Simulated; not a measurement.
# Atomic motion in the optical modes of InAgTe₂

InAgTe₂ (space group I4̄2d, No. 122). Drawn are three of the zone-centre modes. The arrows give direction and relative size of each atom's displacement. Modes computed with LDA by linear response (a plane-wave cutoff of 420 eV and 10 × 10 × 10 k-points), at the computed lattice constants.

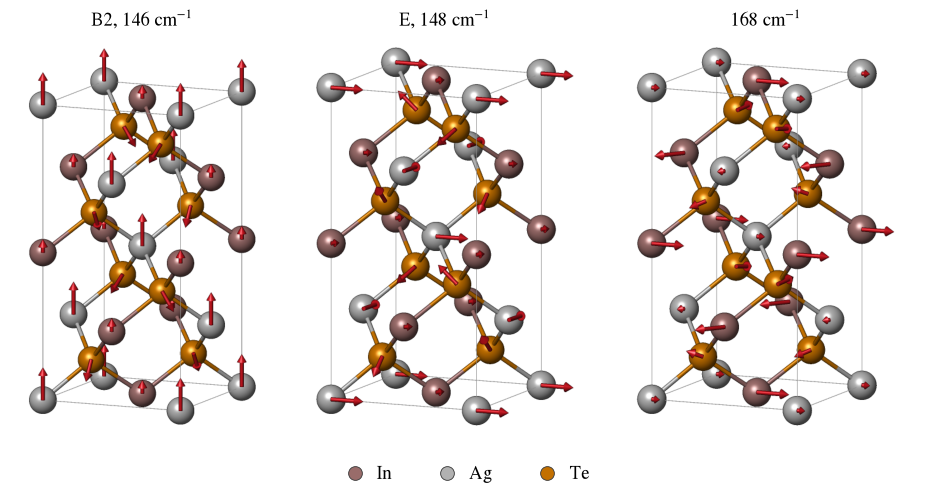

- The B2 mode at 146 cm⁻¹: Te has 51 % of the kinetic energy.
- The E mode at 148 cm⁻¹ is twofold, so the motion can also point elsewhere; in it Te has 56 % of the kinetic energy.
- The mode at 168 cm⁻¹ is twofold, so the motion can also point elsewhere; in it In has 49 % of the kinetic energy.

The run (DFPT phonons, LDA, InAgTe2, 8 atoms, k-mesh 10×10×10, cutoff 420 eV) took 36 s on 1 × NVIDIA GB200 (shared by up to 2 runs) with 16 threads of Arm Neoverse V2, shared host.
